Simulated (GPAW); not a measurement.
Consider K2S (Fm-3m).

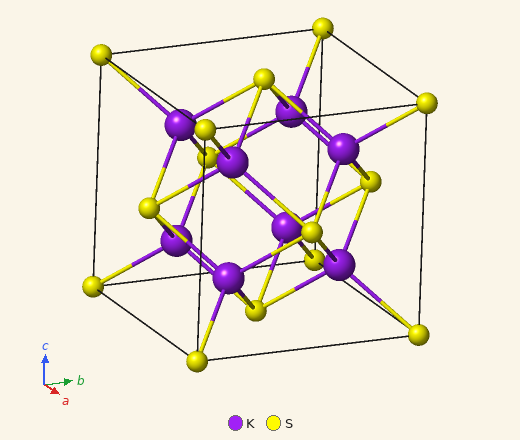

The structure (potassium purple, sulfur yellow). Some periodic images of atoms are drawn too.

```
K S
1.0
     0.00000    3.69550    3.69550
     3.69550    0.00000    3.69550
     3.69550    3.69550    0.00000
K S
2 1
Direct
  0.75000 0.75000 0.75000
  0.25000 0.25000 0.25000
  0.00000 0.00000 0.00000
```

Absorber: atom 3, with 8 K at 3.20 Å (cubic, site symmetry m-3m). Method: GPAW, LDA, full core hole (charged cell), 12-atom cell with 7.4 Å between holes, 3×3×3 k points, dipole transitions, Gaussian full width 0.9 eV up to 4 eV, rising linearly to 3.5 eV at 25 eV.

What does the S K edge look like?

Main maxima up to 24 eV above the zero (height): 1.6 eV (0.75), 3.5 eV (1.92), 6.9 eV (2.24), 9.8 eV (0.68), 11.9 eV (0.82) and 18.7 eV (1.37). A K edge sees empty p states on the absorber. The total-energy difference plus the lowest empty eigenvalue puts the zero at 2472.75 eV. One term is added: -16.82 eV, since the hole is spin-paired here and a spin-polarised one costs that much less in the free atom (computed apart). The photon energy is then 2455.93 eV. The functional and the charged cell's background leave an error in such absolute values: in the free atom LDA prices this hole 9.1 eV below PBE (computed apart), and PBE is itself good to a few eV.

The S K spectrum (energy from the lowest empty level; intensity scaled to a mean of 1 over the first 20 eV):

```
E (eV)  intensity
  -2.0       0.00
  -0.5       0.00
   1.0       0.37
   2.5       0.65
   4.0       1.20
   5.5       1.65
   7.0       2.22
   8.5       0.62
  10.0       0.68
  11.5       0.79
  13.0       0.61
  14.5       0.69
  16.0       0.87
  17.5       1.21
  19.0       1.36
  20.5       1.10
  22.0       0.96
  23.5       0.96
  25.0       0.90
  26.5       0.93
  28.0       0.95
  29.5       0.86
  31.0       0.73
```

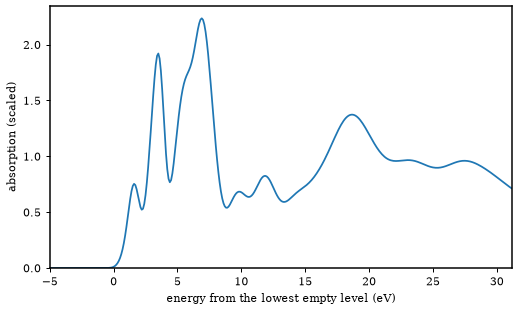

The S K edge.

The mesh is coarse (0.28 Å⁻¹ between points), so small maxima may be mesh ripples. Lifetime broadening is put in by hand, and intensities beyond about 20 eV depend on it and on the partial waves. The structure is a published determination, not relaxed.

What the underlying runs cost (GPAW, LDA, K2S, cutoff 430 eV), all on 4 MPI ranks of Arm Neoverse V2, shared host:

| run | atoms | k-mesh | spectrum's k-mesh | empty bands | core hole | wall time |
| --- | --- | --- | --- | --- | --- | --- |
| SCF | 3 | 6×6×6 | – | – | – | 3.9 s |
| core-level spectrum | 12 | 3×3×3 | 3×3×3 | 242 | FCH | 96 s |

[Banner, clock and machine lines of the logs are left out without a mark of their own.]

[Logs are printed without paths, hosts, clocks, repeated set-up lines and the standing remarks that a program may print on its own settings, such as how far it seeks lower states.]

[Hosts, paths, dates, database ids (printed as entryN), source tags and the programs' standing remarks are cut or masked in the printed files.]

[Lists of maxima count a maximum above −3 eV only where it reaches 4 % of the highest in the window and stands out from its surroundings by 2 % of it (1.5 % where it reaches 55 %); shoulders and weaker maxima are passed over, and of the rest the first, up to two pre-edge ones and the few strongest are named.]
